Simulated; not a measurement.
# KBr: band gap under pressure

KBr, cubic, space group Fm3̄m (No. 225), a = 6.372 Å. The cell was relaxed at a row of set volumes; bands by the unnamed code with LDA.

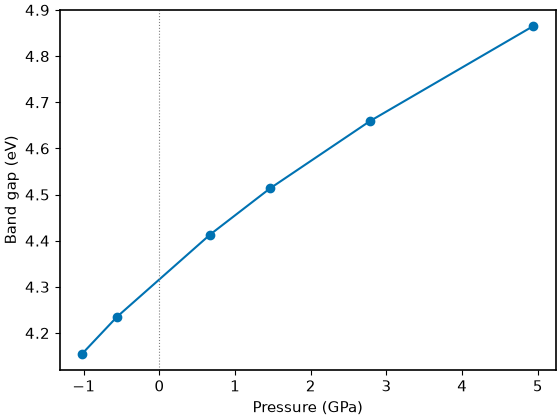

Near zero pressure the gap widens by about 145 meV/GPa. At 4.9 GPa it has come to 4.87 eV. The curve flattens towards high pressure. Negative pressure stands for a crystal that is stretched. The gap itself is probably too small, as LDA gaps mostly are. The runs have no spin–orbit coupling.

Unless a measurement is named, the values are calculated.

Measured cost of this study's runs, whether or not they are used above (unnamed code, LDA, KBr, 2 atoms, k-mesh 6×6×6, cutoff 420 eV), all on 4 threads of Arm Neoverse V2, shared host:

| run | dense mesh | runs | wall time |
| --- | --- | --- | --- |
| SCF | – | 7 | 0.29 to 0.34 s each |
| cell relaxation | – | 3 | 0.63 to 1.5 s each |
| SCF, dense-mesh levels and bands, from a saved state | 12×12×12 | 1 | 1 s |
| SCF and states at listed k-points, from a saved state | – | 6 | 1.1 to 1.4 s each |
| SCF, dense-mesh levels and bands, from a saved state | 14×14×14 | 5 | 0.95 to 1.1 s each |
